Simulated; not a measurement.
## Co3O4 (Fd-3m): phonons up a ladder of methods

Wanted: the same phonon run on Co3O4 (Fd-3m) at several levels of theory.

Main program and level: unnamed code; DFT PBEsol+U, scalar-relativistic, plane waves, PAW; PAW set soft_1, in the first sound run; inputs show where later runs differ.

The database entry behind the starting cell differs from later determinations by our own check (0.1 to 0.3 % short, probably kX units), so it need not match the best structure at ambient conditions.

In doubt: warnings of the run leave room for a lower electronic state (steps 2, 4, 5), so energies may not be the lowest and differences between runs may mislead.

### Step 1. The starting structure

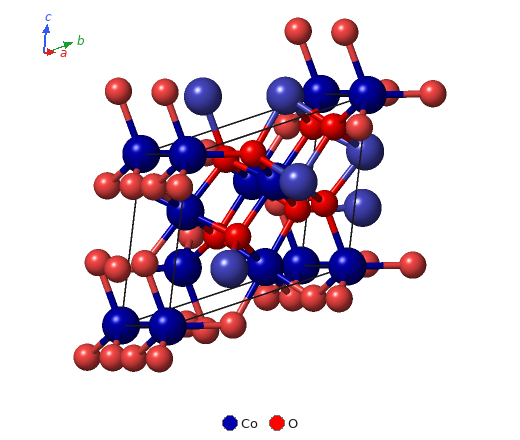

Start, viewed slightly off an axis; cobalt blue, oxygen red. Some periodic images of atoms are drawn too.

Structure file:

```cif
data_structure
_symmetry_space_group_name_H-M 'Fd-3m:1'
_symmetry_Int_Tables_number 227
_cell_length_a 8.0650
_cell_length_b 8.0650
_cell_length_c 8.0650
_cell_angle_alpha 90.000
_cell_angle_beta 90.000
_cell_angle_gamma 90.000
_cell_volume 524.58
loop_
_atom_site_label
_atom_site_type_symbol
_atom_site_symmetry_multiplicity
_atom_site_Wyckoff_symbol
_atom_site_fract_x
_atom_site_fract_y
_atom_site_fract_z
_atom_site_occupancy
Co1 Co 16 c 0.12500 0.12500 0.12500 1
Co2 Co 8 b 0.00000 0.00000 0.50000 1
O1 O 32 e 0.38800 0.88800 0.38800 1
```

### Step 2. A magnetic order at the starting cell, 14 atoms

Phonons depend on the magnetic state, so simple orders are compared first, at the starting cell. This run starts ferromagnetic.

File input.yaml:

```yaml
crystal:
  lattice:
    - [0.0, 4.0325, 4.0325]
    - [4.0325, 0.0, 4.0325]
    - [4.0325, 4.0325, 0.0]
  atoms:
    - { symbol: Co, position: [0.625, 0.625, 0.625] }
    - { symbol: Co, position: [0.125, 0.625, 0.625] }
    - { symbol: Co, position: [0.625, 0.625, 0.125] }
    - { symbol: Co, position: [0.625, 0.125, 0.625] }
    - { symbol: Co, position: [0.0, 0.0, 0.0], spin: 3.0 }
    - { symbol: Co, position: [0.25, 0.25, 0.25], spin: 3.0 }
    - { symbol: O, position: [0.388, 0.388, 0.388] }
    - { symbol: O, position: [0.414, 0.862, 0.862] }
    - { symbol: O, position: [0.388, 0.388, 0.836] }
    - { symbol: O, position: [0.862, 0.414, 0.862] }
    - { symbol: O, position: [0.836, 0.388, 0.388] }
    - { symbol: O, position: [0.862, 0.862, 0.862] }
    - { symbol: O, position: [0.388, 0.836, 0.388] }
    - { symbol: O, position: [0.862, 0.862, 0.414] }
kpoints:
  mp_grid: { grid: [6, 6, 6] }
hamiltonian:
  xc: pbesol
  hubbard:
    sites: [{ species: Co, l: d, u_eff: 3.32 }]
    projectors: ortho-atomic
  pseudopotentials: { kind: paw, paw: { folder: soft_1 }, xc_functional: pbe }
scf:
  occupations: { method: gaussian, width: 0.05 }
  max_iter: 100
output:
  forces: true
  stress: true
  eigenvalues: true
  populations: true
magnetization:
  spin_polarized: true
```

Command:

```
$ dft run input.yaml --threads 16 --pin off --max-ram 61440MiB --backend cuda --events-out ev --progress --plain --runs-dir out --max-vram 78GiB
```

Numbers of over 12 decimals in the logs are rounded to 6 here.

The program printed:

```text
Engine: dft, aarch64-unknown-linux-gnu
Pseudopotentials: kind: paw
Pseudopotential: Co, paw, valence charge 17, recommended cutoff 420 eV (normal), soft_1/Co.paw
Pseudopotential: O, paw, valence charge 6, recommended cutoff 420 eV (normal), soft_1/O.paw
Functional definition: PBEsol
  exchange = pbesol_x
  correlation = pbesol_c
[...]
Crystal: 14 atoms, lattice volume = 131.145 Å³
[...]
site symbol       q [e]    m [muB]
     0     Co     15.8463     0.0656
     1     Co     15.8463     0.0656
     2     Co     15.8463     0.0656
     3     Co     15.8463     0.0656
     4     Co     15.7459     2.5995
     5     Co     15.7459     2.5995
     6      O      6.8078     0.0581
     7      O      6.8078     0.0581
     8      O      6.8078     0.0581
     9      O      6.8078     0.0581
    10      O      6.8078     0.0581
    11      O      6.8078     0.0581
    12      O      6.8078     0.0581
    13      O      6.8078     0.0581
  spilling = 0.004404 (of n_electrons = 150.000000)
[key lines of the parts left out:]
SCF converged after 16 iterations
P = ⅓ Tr σ = -2.2808 GPa (-22.808 kbar)
```

The job ended after 6.6 s (1 × NVIDIA GB200 with 16 threads of Arm Neoverse V2, shared host; peak memory 1.6 GiB).

Numbers from this step:

- magnetization: 6.000 μB
- absolute magnetization: 6.052 μB
- pressure: -2.281 GPa
- gap on the k-mesh: 1.785 eV
- volume per atom: 9.368 Å³
- gap by spin: 1.927, 1.849 eV
- direct gap on mesh: 1.904 eV

At this level the gap is 1.78 eV on the k-mesh of the self-consistent run, which can miss the band edges. The cell carries a net spin moment of 6.00 μB and an absolute one of 6.05 μB.

### Step 3. A magnetic order at the starting cell, 14 atoms (run 2)

Phonons depend on the magnetic state, so simple orders are compared first, at the starting cell. This run starts antiferromagnetic within the cell.

Edit input.yaml of step 2 so:

```diff
@@ -11,3 +11,3 @@
     - { symbol: Co, position: [0.0, 0.0, 0.0], spin: 3.0 }
-    - { symbol: Co, position: [0.25, 0.25, 0.25], spin: 3.0 }
+    - { symbol: Co, position: [0.25, 0.25, 0.25], spin: -3.0 }
     - { symbol: O, position: [0.388, 0.388, 0.388] }
```

The program printed:

```text
[...]
Crystal: 14 atoms, lattice volume = 131.145 Å³
Basis set: ecut = 420 eV, 2637 PW (Γ), exchange–correlation on 80×80×80 points (8 copies of the dense FFT grid, shifted against one another)
Bands: 94, of which v1, the nominal top of the filled ones, is band 75 counted from 1 (74 counted from 0)
Symmetry: 24 space group operations
[...]
k-points: 16 of 216 (time reversal used)
[...]
site symbol       q [e]    m [muB]
     0     Co     15.8464    -0.0000
     1     Co     15.8464    -0.0000
     2     Co     15.8464    -0.0000
     3     Co     15.8464    -0.0000
     4     Co     15.7496     2.5875
     5     Co     15.7496    -2.5875
     6      O      6.8068    -0.0530
     7      O      6.8068     0.0530
     8      O      6.8068    -0.0530
     9      O      6.8068     0.0530
    10      O      6.8068    -0.0530
    11      O      6.8068     0.0530
    12      O      6.8068    -0.0530
    13      O      6.8068     0.0530
  spilling = 0.004406 (of n_electrons = 150.000000)
[key lines of the parts left out:]
SCF converged after 17 iterations
P = ⅓ Tr σ = -2.4750 GPa (-24.750 kbar)
```

The job ended after 6.2 s (1 × NVIDIA GB200 with 16 threads; peak memory 1.6 GiB).

The cell carries a net spin moment of 0.00 μB and an absolute one of 5.68 μB, so the moments cancel.

### Step 4. A magnetic order at the starting cell, 28 atoms

Phonons depend on the magnetic state, so simple orders are compared first, at the starting cell. This run starts antiferromagnetic, q = (0.5, 0.5, 0.5).

System of this step: Co3O4 (Fd-3m). Symmetry: Fd-3m, No. 227, cubic system. The conventional cell has a = 8.065 Å, b = 8.065 Å, c = 8.065 Å, α = 90.00°, β = 90.00°, γ = 90.00°. Nearest to Co lie 6 O at 1.92 Å. Nearest to Co lie 4 O at 1.93 Å. Nearest to O lie 4 Co at 1.92 to 1.93 Å. O has 4 Co at 1.92 to 1.93 Å nearest. Farther neighbours and most contacts between anions are not listed.

File input.yaml:

```yaml
crystal:
  lattice:
    - [4.0325, 0.0, -4.0325]
    - [4.0325, -4.0325, 0.0]
    - [-4.0325, -4.0325, -8.065]
  atoms:
    - { symbol: Co, position: [0.625, 0.1875, 0.5625] }
    - { symbol: Co, position: [0.625, 0.6875, 0.0625] }
    - { symbol: Co, position: [0.625, 0.4375, 0.8125] }
    - { symbol: Co, position: [0.625, 0.9375, 0.3125] }
    - { symbol: Co, position: [0.125, 0.4375, 0.8125] }
    - { symbol: Co, position: [0.125, 0.9375, 0.3125] }
    - { symbol: Co, position: [0.625, 0.9375, 0.8125] }
    - { symbol: Co, position: [0.625, 0.4375, 0.3125] }
    - { symbol: Co, position: [0.0, 0.5, 0.5], spin: -3.0 }
    - { symbol: Co, position: [0.0, 0.0, 0.0], spin: 3.0 }
    - { symbol: Co, position: [0.25, 0.375, 0.125], spin: -3.0 }
    - { symbol: Co, position: [0.25, 0.875, 0.625], spin: 3.0 }
    - { symbol: O, position: [0.388, 0.306, 0.918] }
    - { symbol: O, position: [0.388, 0.806, 0.418] }
    - { symbol: O, position: [0.862, 0.293, 0.431] }
    - { symbol: O, position: [0.862, 0.793, 0.931] }
    - { symbol: O, position: [0.836, 0.082, 0.694] }
    - { symbol: O, position: [0.836, 0.582, 0.194] }
    - { symbol: O, position: [0.862, 0.845, 0.431] }
    - { symbol: O, position: [0.862, 0.345, 0.931] }
    - { symbol: O, position: [0.388, 0.082, 0.694] }
    - { symbol: O, position: [0.388, 0.582, 0.194] }
    - { symbol: O, position: [0.862, 0.069, 0.207] }
    - { symbol: O, position: [0.862, 0.569, 0.707] }
    - { symbol: O, position: [0.388, 0.53, 0.694] }
    - { symbol: O, position: [0.388, 0.03, 0.194] }
    - { symbol: O, position: [0.414, 0.293, 0.431] }
    - { symbol: O, position: [0.414, 0.793, 0.931] }
kpoints:
  mp_grid: { grid: [6, 6, 6] }
hamiltonian:
  xc: pbesol
  hubbard:
    sites: [{ species: Co, l: d, u_eff: 3.32 }]
    projectors: ortho-atomic
  pseudopotentials: { kind: paw, paw: { folder: soft_1 }, xc_functional: pbe }
scf:
  occupations: { method: gaussian, width: 0.05 }
  max_iter: 100
output:
  forces: true
  stress: true
  eigenvalues: true
  populations: true
magnetization:
  spin_polarized: true
```

The program printed:

```text
[...]
Crystal: 28 atoms, lattice volume = 262.291 Å³
Basis set: ecut = 420 eV, 5173 PW (Γ), exchange–correlation on 80×80×144 points (8 copies of the dense FFT grid, shifted against one another)
Bands: 188, of which v1, the nominal top of the filled ones, is band 150 counted from 1 (149 counted from 0)
Symmetry: 12 space group operations
[...]
k-points: 32 of 216
[...]
Starting moments: Σ|m| = 12 μB on 4 of 28 sites
[...]
Occupation matrices written to <dir>
--- Löwdin populations: 28 sites ---
  site symbol       q [e]    m [muB]
     0     Co     15.8464     0.0000
     1     Co     15.8464     0.0000
     2     Co     15.8457     0.0200
     3     Co     15.8457    -0.0200
     4     Co     15.8457     0.0200
     5     Co     15.8457    -0.0200
     6     Co     15.8457     0.0200
     7     Co     15.8457    -0.0200
[...]
24      O      6.8072     0.0587
    25      O      6.8072    -0.0587
    26      O      6.8072    -0.0587
    27      O      6.8072     0.0587
  spilling = 0.004403 (of n_electrons = 300.000000)
[key lines of the parts left out:]
SCF converged after 24 iterations
```

Elapsed: 33 s, on 1 × NVIDIA GB200 with 16 threads; peak memory 6.8 GiB; 3.3 min of CPU time.

At this level the gap is 1.84 eV on the k-mesh of the self-consistent run, which can miss the band edges. The cell carries a net spin moment of 0.00 μB and an absolute one of 12.02 μB, so the moments cancel.

### Step 5. A magnetic order at the starting cell, 28 atoms (run 2)

Phonons depend on the magnetic state, so simple orders are compared first, at the starting cell. This run starts antiferromagnetic, q = (0.5, 0.5, 0).

File input.yaml:

```yaml
crystal:
  lattice:
    - [4.0325, -4.0325, 0.0]
    - [-4.0325, -4.0325, 0.0]
    - [0.0, 0.0, -8.065]
  atoms:
    - { symbol: Co, position: [0.5, 0.25, 0.875] }
    - { symbol: Co, position: [0.0, 0.75, 0.375] }
    - { symbol: Co, position: [0.75, 0.5, 0.125] }
    - { symbol: Co, position: [0.25, 0.0, 0.625] }
    - { symbol: Co, position: [0.5, 0.75, 0.875] }
    - { symbol: Co, position: [0.0, 0.25, 0.375] }
    - { symbol: Co, position: [0.25, 0.5, 0.125] }
    - { symbol: Co, position: [0.75, 0.0, 0.625] }
    - { symbol: Co, position: [0.5, 0.5, 0.5], spin: -3.0 }
    - { symbol: Co, position: [0.0, 0.0, 0.0], spin: 3.0 }
    - { symbol: Co, position: [0.5, 0.0, 0.25], spin: -3.0 }
    - { symbol: Co, position: [0.0, 0.5, 0.75], spin: 3.0 }
    - { symbol: O, position: [0.5, 0.724, 0.112] }
    - { symbol: O, position: [0.0, 0.224, 0.612] }
    - { symbol: O, position: [0.724, 0.0, 0.862] }
    - { symbol: O, position: [0.224, 0.5, 0.362] }
    - { symbol: O, position: [0.5, 0.276, 0.112] }
    - { symbol: O, position: [0.0, 0.776, 0.612] }
    - { symbol: O, position: [0.276, 0.0, 0.862] }
    - { symbol: O, position: [0.776, 0.5, 0.362] }
    - { symbol: O, position: [0.276, 0.5, 0.888] }
    - { symbol: O, position: [0.776, 0.0, 0.388] }
    - { symbol: O, position: [0.5, 0.776, 0.638] }
    - { symbol: O, position: [0.0, 0.276, 0.138] }
    - { symbol: O, position: [0.724, 0.5, 0.888] }
    - { symbol: O, position: [0.224, 0.0, 0.388] }
    - { symbol: O, position: [0.5, 0.224, 0.638] }
    - { symbol: O, position: [0.0, 0.724, 0.138] }
kpoints:
  mp_grid: { grid: [6, 6, 4] }
hamiltonian:
  xc: pbesol
  hubbard:
    sites: [{ species: Co, l: d, u_eff: 3.32 }]
    projectors: ortho-atomic
  pseudopotentials: { kind: paw, paw: { folder: soft_1 }, xc_functional: pbe }
scf:
  occupations: { method: gaussian, width: 0.05 }
  max_iter: 100
output:
  forces: true
  stress: true
  eigenvalues: true
  populations: true
magnetization:
  spin_polarized: true
```

The program printed:

```text
[...]
Crystal: 28 atoms, lattice volume = 262.291 Å³
Basis set: ecut = 420 eV, 5175 PW (Γ), exchange–correlation on 80×80×108 points (8 copies of the dense FFT grid, shifted against one another)
Bands: 188, of which v1, the nominal top of the filled ones, is band 150 counted from 1 (149 counted from 0)
Symmetry: 8 space group operations
[...]
k-points: 48 of 144
[...]
Starting moments: Σ|m| = 12 μB on 4 of 28 sites
[...]
Occupation matrices written to <dir>
--- Löwdin populations: 28 sites ---
  site symbol       q [e]    m [muB]
     0     Co     15.8455     0.0216
     1     Co     15.8455    -0.0216
     2     Co     15.8465     0.0000
     3     Co     15.8465     0.0000
     4     Co     15.8455     0.0216
     5     Co     15.8455    -0.0216
     6     Co     15.8465     0.0000
     7     Co     15.8465     0.0000
[...]
24      O      6.8075     0.0605
    25      O      6.8075    -0.0605
    26      O      6.8072    -0.0589
    27      O      6.8072     0.0589
  spilling = 0.004404 (of n_electrons = 300.000000)
[key lines of the parts left out:]
SCF converged after 24 iterations
```

Elapsed: 41 s, on 1 × NVIDIA GB200 with 16 threads; peak memory 9.6 GiB.

The cell carries a net spin moment of 0.00 μB and an absolute one of 11.91 μB, so the moments cancel.

### Step 6. Comparing the runs

Times are for 1 × NVIDIA GB200 with 16 threads of Arm Neoverse V2, shared host. The runs compared:

```csv
no.,k-mesh,magnetization (μB),absolute magnetization (μB),pressure (GPa),gap on the k-mesh (eV),direct gap on mesh (eV),time,memory (GiB)
1,6×6×6,6.000,6.052,-2.281,1.785,1.904,6.6 s,1.6
2,6×6×6,0,5.684,-2.475,1.664,1.664,6.2 s,1.6
3,6×6×6,0,12.02,-2.391,1.844,1.934,33 s,6.8
4,6×6×4,0,11.91,-2.362,1.781,1.852,41 s,9.6
```

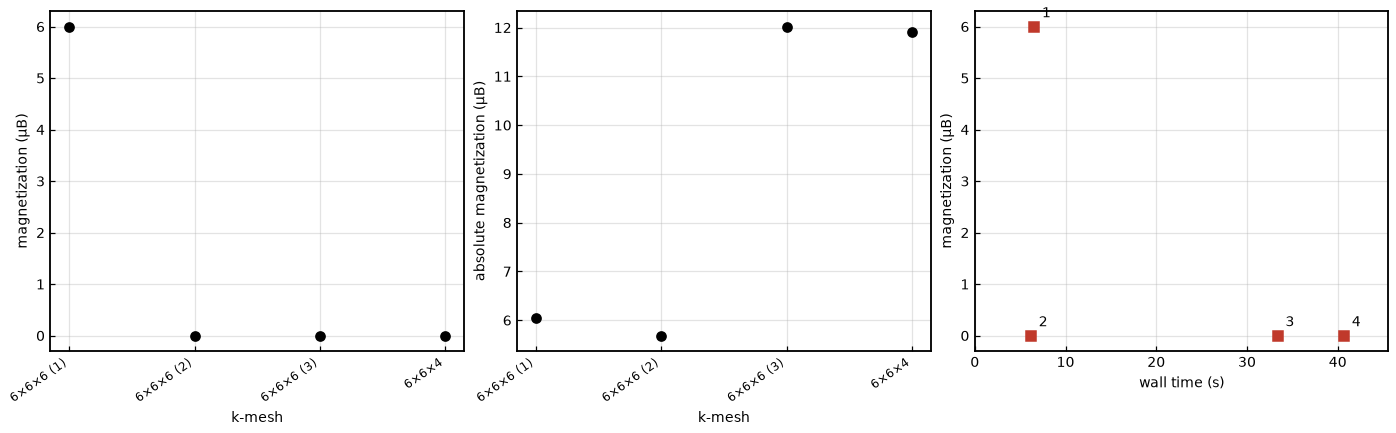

The series as plots; the last panel sets the first result against cost, with the runs numbered as in the table.

### Step 7. The orders compared

An antiferromagnetic start is carried into the relaxation if it ends more than 3 meV per atom below the ferromagnetic start.

Numbers from this step:

* start carried on: ferromagnetic

Orders, by row:

```csv
starting order,atoms,energy from the first start (meV/atom),largest moment (μB),gap on mesh (eV),net moment of the cell (μB),order kept
ferromagnetic,14,0,2.36,1.78,6,yes
antiferromagnetic within the cell,14,-1.8,2.35,1.66,0,yes
"antiferromagnetic, q = (0.5, 0.5, 0.5)",28,-1.6,2.35,1.84,0,yes
"antiferromagnetic, q = (0.5, 0.5, 0)",28,-1.1,2.36,1.78,0,yes
```

The start carried on is the ferromagnetic one.

(Continued in part 2 of 4.)

[Logs are printed without paths, hosts, clocks, repeated set-up lines and the standing remarks that a program may print on its own settings, such as how far it seeks lower states.]

[Hosts, paths, dates, database ids (printed as entryN), source tags and the programs' standing remarks are cut or masked in the printed files.]
